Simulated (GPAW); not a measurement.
# GeSe₂: absorption of a single sheet

A sheet of GeSe₂, a = 3.766 Å in the plane. Its cell was built from a single layer of GeS₂, with all S replaced by Se. The response was computed with RPBE in GPAW, in the random-phase approximation with local fields, on a mesh of 18 × 18 × 1 k-points, with Lorentzian lines of 0.20 eV full width, widened afterwards by a Gaussian of 0.28 eV to dampen the ripples of the k-mesh. The curve is for a free sheet in a vacuum, with light falling on it at a right angle.

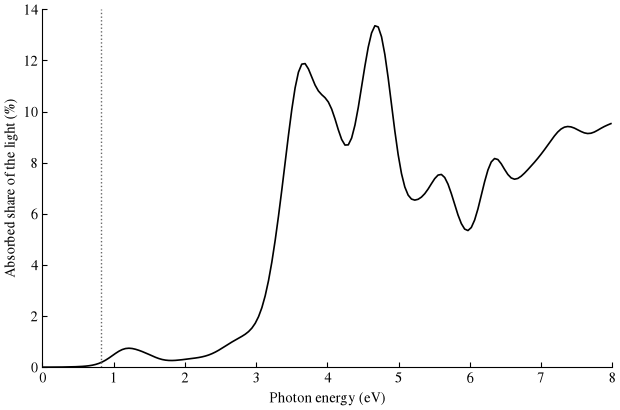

The dotted line marks the smallest vertical gap on the mesh, 0.82 eV. In the range drawn absorption is strongest at 4.7 eV, where the sheet takes up 13.4 % of the light. At 2 eV it absorbs 0.3 %.

Small bumps, above all near the onset, can be left over from the k-mesh. The attraction between electron and hole, which binds excitons especially strongly in sheets, is left out. The smallest gap of all, 0.57 eV on the mesh, is indirect; the weak absorption that sets in there needs phonons and is missing here. RPBE as a rule gives too small a gap, which the missing attraction, strong in sheets, offsets in part. Whether the sheet is stable in this form isn't tested.

Wall times in the study that this comes from, which may hold more runs than are used here (GPAW, RPBE, GeSe2, 3 atoms, cutoff 400 eV), all on 1 thread of Arm Neoverse V2, shared host:

| run | k-mesh | local-field cutoff | wall time |
| --- | --- | --- | --- |
| SCF | 6×6×1 | – | 15 s |
| states at fixed density | 18×18×1 | – | 8.4 min |
| dielectric function | 18×18×1 | 30 eV | 47 s |

Each time is that of one step. Some steps read the files of earlier runs, which need not all be listed here.
